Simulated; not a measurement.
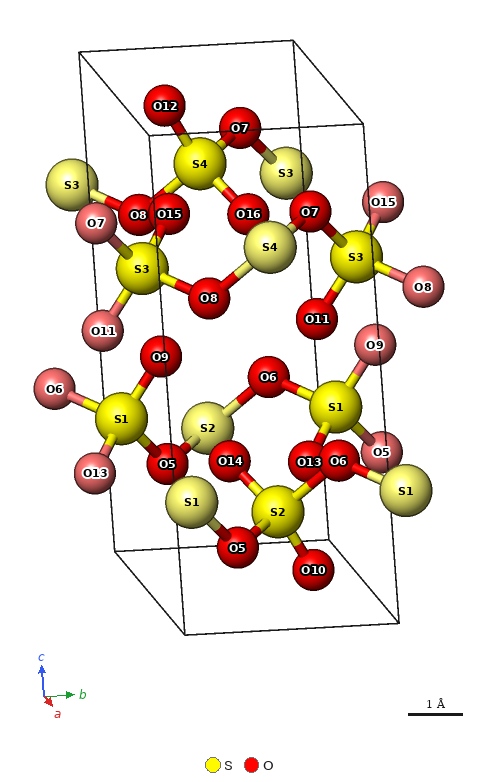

*The structure (ball-and-stick view of the cell of the calculation, seen slightly off an axis; neighbours outside the cell are drawn fainter; atoms are numbered from 1 in the order of the input).*

Near neighbours in the crystal (not all of them lie inside the picture): S has 4 O at 1.41 to 1.63 Å; O has 2 S at 1.59 to 1.63 Å; O has 1 S at 1.41 Å.

# Field-gradient calculation of SO$_{3}$

The run: field-gradient calculation of SO$_{3}$ (P2₁/c, 16 atoms in the cell). Method and program: DFT, r2SCAN, plane-wave PAW, default files, scalar-relativistic, no spin polarisation.

The structure derives from an entry of the Crystallography Open Database. It belongs to a series of runs on one base structure; here: functional r2SCAN. Figures and captions count atoms from 1; the log counts them from 0 in places.

The program's output:
```
Engine: dft, x86_64-unknown-linux-gnu
Pseudopotentials: kind: paw
Pseudopotential: S, paw, valence charge 6, recommended cutoff 500 eV (meta_gga), S.paw
Pseudopotential: O, paw, valence charge 6, recommended cutoff 500 eV (meta_gga), O.paw
Functional definition: r2SCAN
  parameter k0 = 0.174
  parameter k1 = 0.065
  parameter a1 = 4.9479
  exchange = r2scan_x(k0 = k0, k1 = k1, a1 = a1)
  correlation = r2scan_c
Crystal: 16 atoms, lattice volume = 220.455 Å³
Basis set: ecut = 500 eV, 5625 PW (Γ), exchange–correlation on 192×120×288 points (64 copies of the dense FFT grid, shifted against one another)
Bands: 64, of which v1, the nominal top of the filled ones, is band 48 counted from 1 (47 counted from 0)
Symmetry: 4 space group operations
Space group: P21/c (ITA 14), of the structure as read, at distance tolerance 6.0e-5 Å
k-points: 32 of 105
Non-local potential: S, projectors of the file, l = 0: 2, l = 1: 2, l = 2: 2
Non-local potential: O, projectors of the file, l = 0: 2, l = 1: 2, l = 2: 1
PAW form: soft (Blöchl's): semilocal exchange-correlation on the pseudo side does not see the compensation charge
PAW frozen core: S, regenerated for the run's functional (the file was generated under x = pbe(κ = 0.804, μ = 0.2195149727645171), c = pbe(β = 0.06672455060314922))
PAW frozen core: O, regenerated for the run's functional (the file was generated under x = pbe(κ = 0.804, μ = 0.2195149727645171), c = pbe(β = 0.06672455060314922))
PAW one-centre angular grid: S, 302 points (default); XC on 160 Gauss nodes
PAW one-centre angular grid: O, 302 points (default); XC on 160 Gauss nodes
Initial density: superposition of atomic densities (neutral atoms: chi_scale 0, normalization atom), corrected by the library's trained network
Initial wavefunctions: pseudopotential atomic-orbital guess
Functional: x = r2scan, c = r2scan; τ floored in thin density (d = 2e-4 eV/Å³)
SCF iter   1: F=—  HF=-10432.567465 eV  |F-HF|=—  |Δ(HF+E_count)|=         —  Δρ=9.48e-3  dr2=2.28e-1  dr2_τ=2.00e0  ethr=1.77e-3  ⟨swp⟩=7.1  Hψ=10062  notcnv=0  defer=105
preconditioner: auto → Resta (q_TF=auto, 2.375 Å⁻¹)  ε∞=2.9  [insulator: Δε(μ)=6.608 eV  Ē_g=17.749 eV  σ=0.010 eV  W_gap=1.00  n_scr=50 (ndim 8)  ℏωp=24.5 eV  f_vac=0.219  D(μ)=0.00/eV (n_scr^D=0)  ε∞_Penn≈2.9]
SCF iter   2: F=—  HF=-10432.789379 eV  |F-HF|=—  |Δ(HF+E_count)|=   2.22e-1  Δρ=5.14e-3  dr2=2.33e-2  dr2_τ=7.40e-3  ethr=2.37e-4  ⟨swp⟩=3.0  Hψ=4179  notcnv=0  defer=287
SCF iter   3: F=—  HF=-10432.782534 eV  |F-HF|=—  |Δ(HF+E_count)|=   6.85e-3  Δρ=1.65e-3  dr2=3.12e-3  dr2_τ=5.11e-4  ethr=2.42e-5  ⟨swp⟩=2.3  Hψ=3140  notcnv=0  defer=287
SCF iter   4: F=—  HF=-10432.781361 eV  |F-HF|=—  |Δ(HF+E_count)|=   1.17e-3  Δρ=4.46e-4  dr2=2.83e-4  dr2_τ=5.21e-5  ethr=3.25e-6  ⟨swp⟩=2.0  Hψ=3475  notcnv=0  defer=287
SCF iter   5: F=—  HF=-10432.781394 eV  |F-HF|=—  |Δ(HF+E_count)|=   3.25e-5  Δρ=1.83e-4  dr2=4.78e-5  dr2_τ=7.72e-6  ethr=2.95e-7  ⟨swp⟩=2.0  Hψ=2852  notcnv=0  defer=287
SCF iter   6: F=—  HF=-10432.781457 eV  |F-HF|=—  |Δ(HF+E_count)|=   6.27e-5  Δρ=3.04e-5  dr2=3.08e-6  dr2_τ=2.47e-7  ethr=4.98e-8  ⟨swp⟩=2.0  Hψ=2913  notcnv=0  defer=287
SCF iter   7: F=—  HF=-10432.781459 eV  |F-HF|=—  |Δ(HF+E_count)|=   1.86e-6  Δρ=1.19e-5  dr2=2.38e-7  dr2_τ=2.43e-8  ethr=3.21e-9  ⟨swp⟩=2.0  Hψ=3206  notcnv=0  defer=287
SCF iter   8: F=-10432.781459 eV  HF=-10432.781459 eV  |F-HF|=2.01e-8  |Δ(HF+E_count)|=   9.32e-8  Δρ=4.85e-6  dr2=4.25e-8  dr2_τ=4.98e-9  ethr=1.04e-10  ⟨swp⟩=13.8  Hψ=10299  notcnv=0
SCF 1 converged in 8 iterations: F = -10432.781459 eV  dr2 = 4.25e-8
  greatest PAW one-centre occupation: 0.892 electrons in one spin orbital (limit 2), on the O atom at site 11 (counted from 0), in its partial waves of l = 0
SCF converged after 8 iterations
Free energy (F): -10432.781459 eV
Harris-Foulkes:  -10432.781459 eV  (|F-HF|=2.01e-8)
Internal energy: -10432.781459 eV  (E = F + TS)
E sigma→0 (E₀):  -10432.781459 eV
Fermi energy:    3.297867 eV
--- Per-component energies (eV) ---
  E_band       = -761.134118
  E_kinetic    = 2593.516504
  E_local      = -7322.047587  (includes V_loc(G=0)·N_el)
  E_nonlocal   = 673.646409
  E_hartree    = 2657.089851
  E_xc         = -1245.803654
  E_vxc        = -1657.271267  (∫ρ·V_xc dr)
  E_paw        = -4362.659043  (= ΣΔE_a)
  E_vpaw       = -471.470583  (= ΣTr[D̂ρ^β])
  E_aug_tail   = 0.012223  (compensation charges beyond the density's cutoff)
  E_vtau       = 108.297554  (kinetic-family band-sum trace: ∫τ·v_τ [+ j·A + Jᵃ·Aᵃ] dr)
  E_ewald      = -3425.713802
  E_core_change = -0.822358  (= ΣΔE_core)
  E_smearing   = -0.000000  (= −TS)
  E_closure    = 0.000000  (closes the sum)
  Σ components = -10432.781459   (vs F -10432.781459, Δ=0.00e0)
--- Forces (eV/Å), atoms counted from 1 ---
  atom   1  S      0.70457378    -0.31479246    -0.45536257
  atom   2  S     -0.70457378    -0.31479246     0.45536257
  atom   3  S     -0.70457378     0.31479246     0.45536257
  atom   4  S      0.70457378     0.31479246    -0.45536257
  atom   5  O      0.57132915    -0.18012994    -0.24994283
  atom   6  O     -0.57132915    -0.18012994     0.24994283
  atom   7  O     -0.57132915     0.18012994     0.24994283
  atom   8  O      0.57132915     0.18012994    -0.24994283
  atom   9  O      0.31309935    -0.01528488     0.12279234
  atom  10  O     -0.31309935    -0.01528488    -0.12279234
  atom  11  O     -0.31309935     0.01528488    -0.12279234
  atom  12  O      0.31309935     0.01528488     0.12279234
  atom  13  O      0.09654275     0.49461658     0.35089841
  atom  14  O     -0.09654275     0.49461658    -0.35089841
  atom  15  O     -0.09654275    -0.49461658    -0.35089841
  atom  16  O      0.09654275    -0.49461658     0.35089841
  max |Σ_I F_I| component: 9.71e-17 eV/Å
--- Stress (GPa, compression-positive) ---
        3.644570       0.000000       0.813311
        0.000000       1.114873       0.000000
        0.813312       0.000000       0.144036
  P = ⅓ Tr σ = 1.6345 GPa (16.345 kbar)
--- PAW observables at the nuclei: V_zz in 10²¹ V/m², potentials from the cell's mean, atoms counted from 1 ---
  atom   1  S  V_zz =   -11.157120   η = 0.4415   by run symmetry: allowed   C_q = +18.7226 MHz
            electrostatic potential = -1620.648298 V   contact ρ = 19726.934574 e/Å³
  atom   2  S  V_zz =   -11.157120   η = 0.4415   by run symmetry: allowed   C_q = +18.7226 MHz
            electrostatic potential = -1620.648298 V   contact ρ = 19726.934574 e/Å³
  atom   3  S  V_zz =   -11.157120   η = 0.4415   by run symmetry: allowed   C_q = +18.7226 MHz
            electrostatic potential = -1620.648298 V   contact ρ = 19726.934574 e/Å³
  atom   4  S  V_zz =   -11.157120   η = 0.4415   by run symmetry: allowed   C_q = +18.7226 MHz
            electrostatic potential = -1620.648298 V   contact ρ = 19726.934574 e/Å³
  atom   5  O  V_zz =   +17.280983   η = 0.6117   by run symmetry: allowed   C_q = -10.6887 MHz
            electrostatic potential = -615.179119 V   contact ρ = 2153.861173 e/Å³
  atom   6  O  V_zz =   +17.280983   η = 0.6117   by run symmetry: allowed   C_q = -10.6887 MHz
            electrostatic potential = -615.179119 V   contact ρ = 2153.861173 e/Å³
  atom   7  O  V_zz =   +17.280983   η = 0.6117   by run symmetry: allowed   C_q = -10.6887 MHz
            electrostatic potential = -615.179119 V   contact ρ = 2153.861173 e/Å³
  atom   8  O  V_zz =   +17.280983   η = 0.6117   by run symmetry: allowed   C_q = -10.6887 MHz
            electrostatic potential = -615.179119 V   contact ρ = 2153.861173 e/Å³
  atom   9  O  V_zz =   +11.350326   η = 0.0371   by run symmetry: allowed   C_q = -7.0204 MHz
            electrostatic potential = -617.065987 V   contact ρ = 2155.693290 e/Å³
  atom  10  O  V_zz =   +11.350326   η = 0.0371   by run symmetry: allowed   C_q = -7.0204 MHz
            electrostatic potential = -617.065987 V   contact ρ = 2155.693290 e/Å³
  atom  11  O  V_zz =   +11.350326   η = 0.0371   by run symmetry: allowed   C_q = -7.0204 MHz
            electrostatic potential = -617.065987 V   contact ρ = 2155.693290 e/Å³
  atom  12  O  V_zz =   +11.350326   η = 0.0371   by run symmetry: allowed   C_q = -7.0204 MHz
            electrostatic potential = -617.065987 V   contact ρ = 2155.693290 e/Å³
  atom  13  O  V_zz =   +11.869714   η = 0.1058   by run symmetry: allowed   C_q = -7.3417 MHz
            electrostatic potential = -617.161501 V   contact ρ = 2155.646761 e/Å³
  atom  14  O  V_zz =   +11.869714   η = 0.1058   by run symmetry: allowed   C_q = -7.3417 MHz
            electrostatic potential = -617.161501 V   contact ρ = 2155.646761 e/Å³
  atom  15  O  V_zz =   +11.869714   η = 0.1058   by run symmetry: allowed   C_q = -7.3417 MHz
            electrostatic potential = -617.161501 V   contact ρ = 2155.646761 e/Å³
  atom  16  O  V_zz =   +11.869714   η = 0.1058   by run symmetry: allowed   C_q = -7.3417 MHz
            electrostatic potential = -617.161501 V   contact ρ = 2155.646761 e/Å³
--- Band table (eV; the first three rows and the last of 32) ---
  k-point 0: bands = ["-24.6189", "-24.5906", "-22.3815", "-22.3805", "-20.5572", "-20.5409", "-19.7402", "-19.7129", "-19.6966", "-19.6895", "-19.5462", "-19.5256", "-11.9735", "-11.9547", "-9.3475", "-9.3464", "-6.7803", "-6.3040", "-5.4603", "-5.2966", "-5.1882", "-5.0300", "-4.8793", "-4.7121", "-4.3831", "-4.1498", "-3.7832", "-3.6987", "-3.2381", "-3.0536", "-2.6074", "-2.4121", "-2.1643", "-1.8316", "-1.7123", "-1.6540", "-1.4346", "-1.1736", "-0.8283", "-0.7899", "-0.7435", "-0.5788", "-0.4321", "-0.3645", "-0.2882", "-0.1396", "-0.1343", "-0.0017", "6.5682", "7.4194", "7.9665", "8.1644", "8.6434", "8.8764", "9.7334", "9.7613", "9.9006", "10.2646", "10.5399", "10.6820", "10.9007", "11.0074", "11.6810", "12.1296"]
  k-point 1: bands = ["-24.6119", "-24.5978", "-22.3812", "-22.3807", "-20.5530", "-20.5448", "-19.7326", "-19.7184", "-19.6953", "-19.6923", "-19.5416", "-19.5313", "-11.9688", "-11.9594", "-9.3472", "-9.3467", "-6.6746", "-6.4386", "-5.4242", "-5.3420", "-5.1598", "-5.0790", "-4.8270", "-4.7457", "-4.3309", "-4.2161", "-3.7496", "-3.7100", "-3.1531", "-3.0717", "-2.5003", "-2.3249", "-2.2556", "-2.0016", "-1.6988", "-1.6705", "-1.3659", "-1.2415", "-0.8333", "-0.8154", "-0.6905", "-0.6107", "-0.4143", "-0.3797", "-0.2426", "-0.1652", "-0.0988", "-0.0296", "6.7873", "7.2161", "8.0187", "8.1172", "8.6779", "8.7872", "9.7633", "9.8108", "9.9204", "10.1240", "10.5733", "10.6786", "10.9363", "10.9692", "11.7979", "12.0777"]
  k-point 2: bands = ["-24.5293", "-24.5016", "-22.5267", "-22.5204", "-20.4974", "-20.4796", "-19.7419", "-19.7407", "-19.7231", "-19.6931", "-19.5619", "-19.5410", "-11.8388", "-11.8183", "-9.5632", "-9.5374", "-6.5599", "-6.1499", "-5.6055", "-5.4707", "-5.1498", "-5.0938", "-5.0699", "-4.8980", "-4.0626", "-3.9590", "-3.9211", "-3.9083", "-3.1077", "-2.8261", "-2.5485", "-2.2438", "-2.1373", "-1.8217", "-1.7780", "-1.7604", "-1.4096", "-1.1539", "-0.7545", "-0.7232", "-0.7179", "-0.5608", "-0.4595", "-0.4321", "-0.2758", "-0.1682", "-0.1553", "-0.0538", "6.8133", "7.4836", "8.0092", "8.1681", "8.6569", "8.8548", "9.4845", "9.5539", "9.9967", "10.3247", "10.5765", "10.6175", "11.1731", "11.2458", "11.3994", "12.4513"]
  k-point 31: bands = ["-23.8613", "-23.8525", "-23.3810", "-23.3749", "-20.1575", "-20.1483", "-19.9675", "-19.9620", "-19.6939", "-19.6832", "-19.6365", "-19.6333", "-11.0109", "-10.9960", "-10.5005", "-10.4788", "-5.8548", "-5.8301", "-5.7707", "-5.7530", "-5.5580", "-5.5129", "-5.2512", "-5.1985", "-3.9854", "-3.9561", "-3.7768", "-3.7536", "-2.7772", "-2.6985", "-2.5724", "-2.5456", "-1.8056", "-1.7322", "-1.5571", "-1.5367", "-1.0725", "-1.0254", "-0.8653", "-0.8573", "-0.5330", "-0.4611", "-0.4452", "-0.4140", "-0.2488", "-0.2294", "-0.1471", "-0.1188", "7.7227", "7.7306", "7.8803", "7.9156", "8.8556", "8.9135", "8.9962", "9.0480", "10.3778", "10.4725", "10.5058", "10.6467", "12.0191", "12.0831", "12.1942", "12.5767"]
--- Löwdin populations: 16 sites ---
  site symbol       q [e]
     0      S      3.4804
     1      S      3.4804
     2      S      3.4804
     3      S      3.4804
     4      O      6.6518
     5      O      6.6518
     6      O      6.6518
     7      O      6.6518
     8      O      6.6546
     9      O      6.6546
    10      O      6.6546
    11      O      6.6546
    12      O      6.6632
    13      O      6.6632
    14      O      6.6632
    15      O      6.6632
  spilling = 0.022916 (of n_electrons = 96.000000)
```

File populations.tsv:
```
# site	symbol	l	j	q
# orbitals = lowdin
# n_electrons = 96.000000
# spilling = 0.022916
0	S	0_3S	-	0.980733
0	S	1_3P	-	2.499716
1	S	0_3S	-	0.980733
1	S	1_3P	-	2.499716
2	S	0_3S	-	0.980733
2	S	1_3P	-	2.499716
3	S	0_3S	-	0.980733
3	S	1_3P	-	2.499716
4	O	0_2S	-	1.751071
4	O	1_2P	-	4.900708
5	O	0_2S	-	1.751071
5	O	1_2P	-	4.900708
6	O	0_2S	-	1.751071
6	O	1_2P	-	4.900708
7	O	0_2S	-	1.751071
7	O	1_2P	-	4.900708
8	O	0_2S	-	1.785872
8	O	1_2P	-	4.868738
9	O	0_2S	-	1.785872
9	O	1_2P	-	4.868738
10	O	0_2S	-	1.785872
10	O	1_2P	-	4.868738
11	O	0_2S	-	1.785872
11	O	1_2P	-	4.868738
12	O	0_2S	-	1.789261
12	O	1_2P	-	4.873908
13	O	0_2S	-	1.789261
13	O	1_2P	-	4.873908
14	O	0_2S	-	1.789261
14	O	1_2P	-	4.873908
15	O	0_2S	-	1.789261
15	O	1_2P	-	4.873908
```

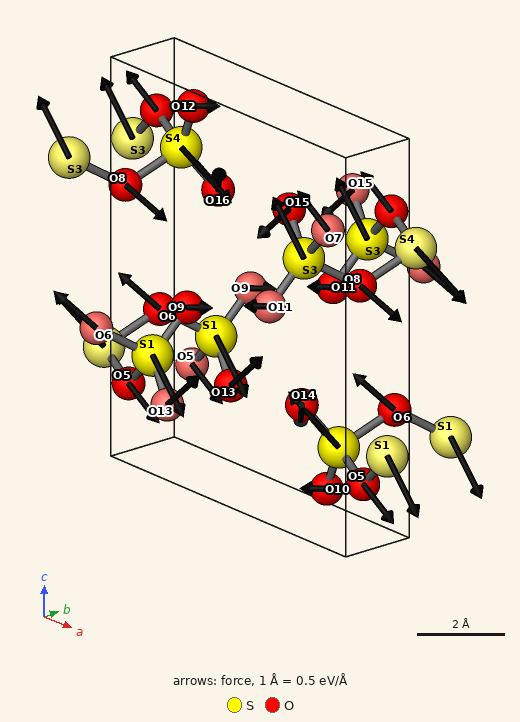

*Forces on the atoms as black arrows (ball-and-stick view of the cell of the calculation, seen slightly off an axis; neighbours outside the cell are drawn fainter; atoms are numbered from 1 in the order of the input).*

The largest act on all 4 S atoms (0.90 eV/Å); O5, O6, O7, O8 (0.65 eV/Å); O13, O14, O15, O16 (0.61 eV/Å); O9, O10, O11, O12 (0.34 eV/Å). The geometry is not a stationary point of this energy.

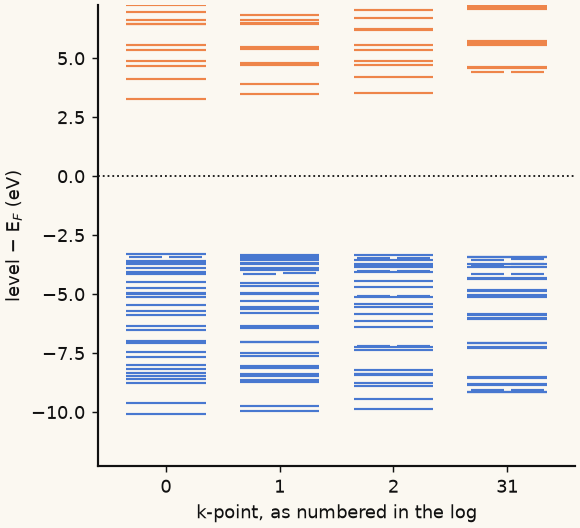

*Kohn–Sham levels near the Fermi level (dotted) at the few k-points that the log prints; levels within 0.02 eV of each other stand side by side.*

Among these points the highest filled and lowest empty levels are 6.57 eV apart; the gap on the full mesh, 6.55 eV, has an edge at a point that isn't printed.

This output came from the following input.

Input file:
```yaml
crystal:
  lattice:
    - [6.2, 0.0, 0.0]
    - [0.0, 4.06, 0.0]
    - [-3.1582361208, 0.0, 8.757947511]
  atoms:
    - { symbol: S, position: [0.171, 0.025, 0.294] }
    - { symbol: S, position: [0.829, 0.525, 0.206] }
    - { symbol: S, position: [0.829, 0.975, 0.706] }
    - { symbol: S, position: [0.171, 0.475, 0.794] }
    - { symbol: O, position: [0.001, 0.275, 0.169] }
    - { symbol: O, position: [0.999, 0.775, 0.331] }
    - { symbol: O, position: [0.999, 0.725, 0.831] }
    - { symbol: O, position: [0.001, 0.225, 0.669] }
    - { symbol: O, position: [0.27, 0.2, 0.431] }
    - { symbol: O, position: [0.73, 0.7, 0.069] }
    - { symbol: O, position: [0.73, 0.8, 0.569] }
    - { symbol: O, position: [0.27, 0.3, 0.931] }
    - { symbol: O, position: [0.281, 0.85, 0.207] }
    - { symbol: O, position: [0.719, 0.35, 0.293] }
    - { symbol: O, position: [0.719, 0.15, 0.793] }
    - { symbol: O, position: [0.281, 0.65, 0.707] }
kpoints:
  mp_grid: { grid: [5, 7, 3] }
scf:
  occupations: { method: fermi_dirac, width: 0.01 }
hamiltonian:
  xc: r2scan
  pseudopotentials: { kind: paw }
output:
  forces: true
  stress: true
  populations: true
  efg:
    quadrupole_moments_barn: { S: -0.0694, O: -0.02558 }
    contact_densities: true
```

Launch command:
```bash
dft run input.yaml --threads 4 --pin off --max-ram 8192MiB --backend cpu --events-out ev --progress --plain --runs-dir out
```

Results in brief:

| quantity | value |
| --- | --- |
| outcome | converged |
| space group (tolerance 0.01 Å) | P2₁/c (14) |
| electrons treated | 96 |
| free energy | −10432.7815 eV |
| Fermi energy | 3.298 eV |
| gap on the k-point mesh | 6.55 eV |
| pressure | 1.63 GPa |
| field gradient V_zz (10²¹ V/m²) | S −11.16, S −11.16, S −11.16, S −11.16, O 17.28, O 17.28, O 17.28, O 17.28 (the first 8 of 16 sites) |
| largest force (length of the vector) | 0.896 eV/Å |
| hardware | 4 threads of Intel Xeon @ 2.50GHz (Skylake/Cascade Lake), 256 GiB of memory available, shared host |
| wall time | 30 s (CPU time 1.8 min) |
| peak memory | 1.3 GiB |
